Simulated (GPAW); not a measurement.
## A GW run on AlP (F-43m) in GPAW, with inputs changed

Aim: change inputs of a GW run on AlP (F-43m) and see what moves.

Program: GPAW 26.7.0. Level of theory: PBE and many-body steps on it, plane waves. Results are calculated unless marked as measured.

The database entry behind the starting cell differs from later determinations by our own check (0.1 to 0.3 % short, probably kX units), so it need not match the best structure at ambient conditions.

### 1. Starting point

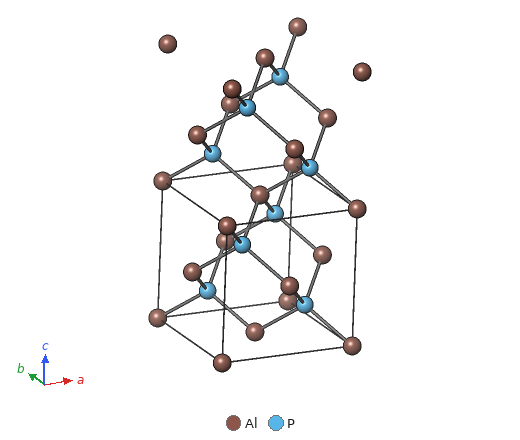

Start, viewed slightly off an axis; aluminium brown, phosphorus blue. 1×1×2 cells are drawn. This picture shows the conventional cell, with its axes. Bonds to atoms that aren't drawn are left out. Some periodic images of atoms are drawn too.

Coordinates:

```cif
data_structure
_symmetry_space_group_name_H-M 'F-43m'
_symmetry_Int_Tables_number 216
_cell_length_a 5.4510
_cell_length_b 5.4510
_cell_length_c 5.4510
_cell_angle_alpha 90.000
_cell_angle_beta 90.000
_cell_angle_gamma 90.000
_cell_volume 161.97
loop_
_atom_site_label
_atom_site_type_symbol
_atom_site_symmetry_multiplicity
_atom_site_Wyckoff_symbol
_atom_site_fract_x
_atom_site_fract_y
_atom_site_fract_z
_atom_site_occupancy
Al1 Al 4 a 0.00000 0.00000 0.00000 1
P1 P 4 d 0.25000 0.25000 0.75000 1
```

The cell and positions come from the Crystallography Open Database and are kept as given unless a step says otherwise.

### 2. Base

This step: GPAW 26.7.0; G0W0 on PBE, plane waves, PAW.

Now the one-shot GW correction: screening in the RPA, then the self-energy of the levels asked for.

run.py reads:

```python
import json
import numpy as np
from gpaw.mpi import world
from gpaw.response.g0w0 import G0W0

gw = G0W0('full.gpw',
    filename='gw',
    kpts=[0, 5],
    bands=(2, 6),
    ecut=75,
    nbands=59,
    integrate_gamma='WS',
    ppa=True)
gw.calculate()
res = {mode: {k: v for k, v in r.items() if k != 'sigma_eskwn'}
       for mode, r in gw.all_results.items()}

if world.rank == 0:
    with open('result.json', 'w') as f:
        json.dump(res, f, default=lambda x: x.tolist())
```

Started as:

```sh
mpirun -n 4 gpaw python run.py
```

Numbers of over 12 decimals in the logs are rounded to 6 here.

What it wrote:

```text
Using integrator: PointIntegrator
FrequencyGridDescriptor(from 0.000+0.000j to 0.000+27.211j eV, 2 points)
Nonperiodic BCs:  [False False False]
Using integrator: PointIntegrator
FrequencyGridDescriptor(from 0.000+0.000j to 0.000+27.211j eV, 2 points)
Nonperiodic BCs:  [False False False]
  ___  _ _ _
 |   || | | |
 | | || | | |
 |__ ||_____|
 |___|

BZ k-points: Symmetries present (total): 24

  [... matrices ...]
64 k-points: 4 x 4 x 4 Monkhorst-Pack grid + [1/8,1/8,1/8]
8 k-points in the irreducible part of the Brillouin zone
       k-points in crystal coordinates                weights
   0:     0.00000000    0.00000000    0.00000000          1/64
   1:     0.25000000    0.25000000    0.00000000          6/64
   2:     0.25000000    0.25000000    0.25000000          8/64
   3:     0.50000000    0.25000000   -0.25000000          6/64
   4:     0.50000000    0.25000000    0.25000000         12/64
   5:     0.50000000    0.50000000    0.00000000          3/64
   6:     0.50000000    0.50000000    0.25000000         24/64
   7:     0.50000000    0.50000000    0.50000000          4/64

Distributing spins, k-points and bands (1 x 2 x 4) over 4 processes
Number of blocks: 1

Quasi particle states:
k-points (IBZ indices): [0, 5]
Band range: (2, 6)
  [... matrices ...]
Computational parameters:
Plane wave cut-off: 75 eV
Number of bands: 59
Coulomb cutoff: None
Broadening: 0.1 eV

fxc modes: GW
Kernel: RPA
Using Godby-Needs plasmon-pole approximation:
  Fitting energy: i*E0, E0 = 1.000 Hartree
Summing all q:

Calculating screened Coulomb potential
No Coulomb truncation
FrequencyGridDescriptor(from 0.000+0.000j to 0.000+27.211j eV, 2 points)
Removing empty qpoint cache files...

Calculating chi0 body with:
    Ground state adapter containing:
    Number of spins: 1
    Number of kpoints: 64
    Number of irreducible kpoints: 8
    Number of completely occupied states: 4
    Number of partially occupied states: 4
    Occupied states memory: 0.48828125 M / cpu

    Linear response parametrization:
    q_c: [0.0, 0.0, 0.0]
    Number of frequency points: 2
    Planewave cutoff: 75.0
    Number of bands: 59
    Number of planewaves: 59
    Broadening (eta): 1e-06
    comm.size: 4
    kncomm.size: 4
    blockcomm.size: 1

    Memory estimate of potentially large arrays:
        chi0_wGG: 0.106232 M / cpu
Integrating chi0 body.

Symmetries of q_c:
    Direct symmetries (Uq -> q): 24
    Indirect symmetries (TUq -> q): 24
In total 48 allowed symmetries.

  [... matrices ...]
8 groups of equivalent kpoints. 87.5% reduction.

Integral kind: response function
Integrating chi0 head and wings.

Symmetries of q_c:
    Direct symmetries (Uq -> q): 24
    Indirect symmetries (TUq -> q): 24
In total 48 allowed symmetries.

  [... matrices ...]
8 groups of equivalent kpoints. 87.5% reduction.

Integral kind: response function wings

Calculating chi0 body with:
    Ground state adapter containing:
    Number of spins: 1
    Number of kpoints: 64
    Number of irreducible kpoints: 8
    Number of completely occupied states: 4
    Number of partially occupied states: 4
    Occupied states memory: 0.48828125 M / cpu

    Linear response parametrization:
[... the further q-points ...]

Results:
f:      Occupation numbers
eps:     KS-eigenvalues [eV]
vxc:     KS vxc [eV]
exx:     Exact exchange [eV]
sigma:   Self-energies [eV]
dsigma:  Self-energy derivatives
Z:       Renormalization factors
qp:      QP-energies [eV]

k-point 0 (0): (0.000, 0.000, 0.000)                GW
band       f     eps     vxc     exx   sigma  dsigma       Z      qp
                                                                   GW
   2   1.000   4.297 -13.851 -15.979   1.588  -0.287   0.777   3.877
   3   1.000   4.297 -13.851 -15.979   1.588  -0.287   0.777   3.877
   4   0.000   7.640 -13.138  -8.504  -4.018  -0.265   0.790   8.128
   5   0.000   8.862 -11.168  -6.390  -4.127  -0.271   0.787   9.374

k-point 1 (5): (0.500, 0.500, 0.000)                GW
band       f     eps     vxc     exx   sigma  dsigma       Z      qp
                                                                   GW
   2   1.000   2.182 -12.730 -15.725   2.198  -0.307   0.765   1.572
   3   1.000   2.182 -12.730 -15.725   2.198  -0.307   0.765   1.572
   4   0.000   5.864  -9.102  -5.291  -3.589  -0.246   0.802   6.043
   5   0.000   6.763 -10.198  -6.098  -3.663  -0.252   0.798   7.113
```

Elapsed: 8.6 s, on 4 MPI ranks of Arm Neoverse V1, shared host; peak memory 0.98 GiB.

Numbers from this step:

```
G0W0 gap on the points computed              : 2.166 eV
least direct G0W0 gap on the computed points : 4.250 eV
Z at the valence top                         : 0.7769
Z at the conduction bottom                   : 0.8024
starting gap on the mesh                     : 1.567 eV
k of the valence top                         : 0, 0, 0
k of the conduction bottom                   : 0.5, 0.5, 0
```

The gap on the mesh goes from 1.57 eV to 2.17 eV, a correction of +0.60 eV.

### 3. Treatment of q = 0

run.py, as its differences from that of step 2:

```diff
@@ -9,5 +9,5 @@
     bands=(2, 6),
-    ecut=75,
-    nbands=59,
-    integrate_gamma='WS',
+    ecut=100,
+    nbands=91,
+    integrate_gamma='1BZ',
     ppa=True)
```

Started as:

```sh
mpirun -n 4 gpaw python run.py
```

What it wrote:

```text
Using integrator: PointIntegrator
FrequencyGridDescriptor(from 0.000+0.000j to 0.000+27.211j eV, 2 points)
Nonperiodic BCs:  [False False False]
Using integrator: PointIntegrator
FrequencyGridDescriptor(from 0.000+0.000j to 0.000+27.211j eV, 2 points)
Nonperiodic BCs:  [False False False]
  ___  _ _ _
 |   || | | |
 | | || | | |
 |__ ||_____|
 |___|

BZ k-points: Symmetries present (total): 24

  [... matrices ...]
64 k-points: 4 x 4 x 4 Monkhorst-Pack grid + [1/8,1/8,1/8]
8 k-points in the irreducible part of the Brillouin zone
       k-points in crystal coordinates                weights
   0:     0.00000000    0.00000000    0.00000000          1/64
   1:     0.25000000    0.25000000    0.00000000          6/64
   2:     0.25000000    0.25000000    0.25000000          8/64
[...]
6:     0.50000000    0.50000000    0.25000000         24/64
   7:     0.50000000    0.50000000    0.50000000          4/64

Distributing spins, k-points and bands (1 x 2 x 4) over 4 processes
Number of blocks: 1

Quasi particle states:
k-points (IBZ indices): [0, 5]
Band range: (2, 6)
  [... matrices ...]
Computational parameters:
Plane wave cut-off: 100 eV
Number of bands: 91
Coulomb cutoff: None
Broadening: 0.1 eV

fxc modes: GW
Kernel: RPA
Using Godby-Needs plasmon-pole approximation:
  Fitting energy: i*E0, E0 = 1.000 Hartree
Summing all q:

Calculating screened Coulomb potential
No Coulomb truncation
FrequencyGridDescriptor(from 0.000+0.000j to 0.000+27.211j eV, 2 points)
Removing empty qpoint cache files...

Calculating chi0 body with:
    Ground state adapter containing:
    Number of spins: 1
    Number of kpoints: 64
    Number of irreducible kpoints: 8
    Number of completely occupied states: 4
    Number of partially occupied states: 4
[...]
Number of frequency points: 2
    Planewave cutoff: 100.0
    Number of bands: 91
    Number of planewaves: 89
    Broadening (eta): 1e-06
    comm.size: 4
    kncomm.size: 4
    blockcomm.size: 1

    Memory estimate of potentially large arrays:
        chi0_wGG: 0.241730 M / cpu
Integrating chi0 body.

Symmetries of q_c:
    Direct symmetries (Uq -> q): 24
    Indirect symmetries (TUq -> q): 24
In total 48 allowed symmetries.

  [... matrices ...]
8 groups of equivalent kpoints. 87.5% reduction.

Integral kind: response function
Integrating chi0 head and wings.

Symmetries of q_c:
    Direct symmetries (Uq -> q): 24
    Indirect symmetries (TUq -> q): 24
In total 48 allowed symmetries.

  [... matrices ...]
8 groups of equivalent kpoints. 87.5% reduction.

Integral kind: response function wings

Calculating chi0 body with:
    Ground state adapter containing:
    Number of spins: 1
    Number of kpoints: 64
    Number of irreducible kpoints: 8
    Number of completely occupied states: 4
    Number of partially occupied states: 4
    Occupied states memory: 0.48828125 M / cpu

    Linear response parametrization:
[... the further q-points ...]

Results:
f:      Occupation numbers
eps:     KS-eigenvalues [eV]
vxc:     KS vxc [eV]
exx:     Exact exchange [eV]
sigma:   Self-energies [eV]
dsigma:  Self-energy derivatives
Z:       Renormalization factors
qp:      QP-energies [eV]

k-point 0 (0): (0.000, 0.000, 0.000)                GW
band       f     eps     vxc     exx   sigma  dsigma       Z      qp
                                                                   GW
   2   1.000   4.297 -13.851 -15.979   1.342  -0.288   0.776   3.688
   3   1.000   4.297 -13.851 -15.979   1.342  -0.288   0.776   3.687
   4   0.000   7.640 -13.138  -8.504  -4.157  -0.266   0.790   8.017
[...]
k-point 1 (5): (0.500, 0.500, 0.000)                GW
band       f     eps     vxc     exx   sigma  dsigma       Z      qp
                                                                   GW
[...]
4   0.000   5.864  -9.102  -5.291  -3.648  -0.245   0.803   5.995
   5   0.000   6.763 -10.198  -6.098  -3.733  -0.252   0.799   7.057
```

It took 3.2 min on 4 MPI ranks; peak memory 1.1 GiB; 13 min of CPU time.

This step gave:

```yaml
g0w0_gap_on_the_points_computed: 2.308 eV
least_direct_g0w0_gap_on_the_computed_points: 4.329 eV
z_at_the_valence_top: 0.7761
z_at_the_conduction_bottom: 0.8030
starting_gap_on_the_mesh: 1.567 eV
k_of_the_valence_top: 0, 0, 0
k_of_the_conduction_bottom: 0.5, 0.5, 0
```

Against G0W0 in GPAW (4×4×4 mesh, 59 bands, screening to 75 eV, Godby-Needs plasmon pole), the gap moves by +0.142 eV.

### 4. No empty band in the sums

run.py, as its differences from that of step 3:

```diff
@@ -10,4 +10,4 @@
     ecut=100,
-    nbands=91,
-    integrate_gamma='1BZ',
+    nbands=4,
+    integrate_gamma='WS',
     ppa=True)
```

Started as:

```sh
mpirun -n 4 gpaw python run.py
```

What it wrote:

```text
Using integrator: PointIntegrator
FrequencyGridDescriptor(from 0.000+0.000j to 0.000+27.211j eV, 2 points)
Nonperiodic BCs:  [False False False]
Using integrator: PointIntegrator
FrequencyGridDescriptor(from 0.000+0.000j to 0.000+27.211j eV, 2 points)
Nonperiodic BCs:  [False False False]
  ___  _ _ _
 |   || | | |
 | | || | | |
 |__ ||_____|
 |___|

BZ k-points: Symmetries present (total): 24

  [... matrices ...]
64 k-points: 4 x 4 x 4 Monkhorst-Pack grid + [1/8,1/8,1/8]
8 k-points in the irreducible part of the Brillouin zone
       k-points in crystal coordinates                weights
   0:     0.00000000    0.00000000    0.00000000          1/64
   1:     0.25000000    0.25000000    0.00000000          6/64
   2:     0.25000000    0.25000000    0.25000000          8/64
[...]
6:     0.50000000    0.50000000    0.25000000         24/64
   7:     0.50000000    0.50000000    0.50000000          4/64

Distributing spins, k-points and bands (1 x 2 x 4) over 4 processes
Number of blocks: 1

Quasi particle states:
k-points (IBZ indices): [0, 5]
Band range: (2, 6)
  [... matrices ...]
Computational parameters:
Plane wave cut-off: 100 eV
Number of bands: 4
Coulomb cutoff: None
Broadening: 0.1 eV

fxc modes: GW
Kernel: RPA
Using Godby-Needs plasmon-pole approximation:
  Fitting energy: i*E0, E0 = 1.000 Hartree
Summing all q:

Calculating screened Coulomb potential
No Coulomb truncation
FrequencyGridDescriptor(from 0.000+0.000j to 0.000+27.211j eV, 2 points)
Removing empty qpoint cache files...

Calculating chi0 body with:
    Ground state adapter containing:
    Number of spins: 1
    Number of kpoints: 64
    Number of irreducible kpoints: 8
    Number of completely occupied states: 4
    Number of partially occupied states: 4
[...]
Number of frequency points: 2
    Planewave cutoff: 100.0
    Number of bands: 4
    Number of planewaves: 89
    Broadening (eta): 1e-06
    comm.size: 4
    kncomm.size: 4
    blockcomm.size: 1

    Memory estimate of potentially large arrays:
        chi0_wGG: 0.241730 M / cpu
Integrating chi0 body.

Symmetries of q_c:
    Direct symmetries (Uq -> q): 24
    Indirect symmetries (TUq -> q): 24
In total 48 allowed symmetries.

  [... matrices ...]
8 groups of equivalent kpoints. 87.5% reduction.

Integral kind: response function
Integrating chi0 head and wings.

Symmetries of q_c:
    Direct symmetries (Uq -> q): 24
    Indirect symmetries (TUq -> q): 24
In total 48 allowed symmetries.

  [... matrices ...]
8 groups of equivalent kpoints. 87.5% reduction.

Integral kind: response function wings

Calculating chi0 body with:
    Ground state adapter containing:
    Number of spins: 1
    Number of kpoints: 64
    Number of irreducible kpoints: 8
    Number of completely occupied states: 4
    Number of partially occupied states: 4
    Occupied states memory: 0.48828125 M / cpu

    Linear response parametrization:
[... the further q-points ...]

Results:
f:      Occupation numbers
eps:     KS-eigenvalues [eV]
vxc:     KS vxc [eV]
exx:     Exact exchange [eV]
sigma:   Self-energies [eV]
dsigma:  Self-energy derivatives
Z:       Renormalization factors
qp:      QP-energies [eV]

k-point 0 (0): (0.000, 0.000, 0.000)                GW
band       f     eps     vxc     exx   sigma  dsigma       Z      qp
                                                                   GW
   2   1.000   4.297 -13.851 -15.979     nan     nan     nan     nan
   3   1.000   4.297 -13.851 -15.979     nan     nan     nan     nan
   4   0.000   7.640 -13.138  -8.504     nan     nan     nan     nan
[...]
k-point 1 (5): (0.500, 0.500, 0.000)                GW
band       f     eps     vxc     exx   sigma  dsigma       Z      qp
                                                                   GW
[...]
4   0.000   5.864  -9.102  -5.291     nan     nan     nan     nan
   5   0.000   6.763 -10.198  -6.098     nan     nan     nan     nan
```

The job ended after 5.1 s (4 MPI ranks; peak memory 0.89 GiB).

The run ended normally, though the input holds a fault or crude settings.

The fault put into this input: no empty band in the sums.

### 5. Side by side

Times are wall times on 4 MPI ranks of Arm Neoverse V1, shared host, good to a factor of about two.

| run | mesh | bands | screening cutoff (eV) | DFT gap (eV) | gap on the mesh (eV) | direct (eV) | time |
| --- | --- | --- | --- | --- | --- | --- | --- |
| base | 4×4×4 | 59 | 75 | 1.567 | 2.166 | 4.250 | 8.6 s |
| treatment of q = 0 | 4×4×4 | 91 | 100 | 1.567 | 2.308 | 4.329 | 3.2 min |

### 6. Summary of results

```yaml
base: 2.166 eV
treatment_of_q_0: 2.308 eV
known_limits: not at the basis limit; coarse k mesh
```

In words: Treatment of q = 0: +0.142 eV against base (keys changed: ecut_chi, nbands and integrate_gamma; the shift is their joint effect). Bands and cutoff are finite, so the gap is not at the basis limit. The miss can reach some tenths of an eV and take either sign; the mesh is an error of its own. These stock PAW sets were not made for GW. In the G0W0 runs levels were corrected at 2 k points alone, so a gap called «on the mesh» is the least over those, and an edge elsewhere would be missed. The 4×4×4 mesh is coarse for this cell, which bears on the long-range parts of exchange and screening.

[Paths, hosts, dates, memory and timing lines, banners, echoed tables and standing remarks are left out of the program output.]

[Logs are printed without paths, hosts, clocks, repeated set-up lines and the standing remarks that a program may print on its own settings, such as how far it seeks lower states.]

[Runs of the session that timed out or met a known fault of the program may be left out.]

[Hosts, paths, dates, database ids (printed as entryN), source tags and the programs' standing remarks are cut or masked in the printed files.]
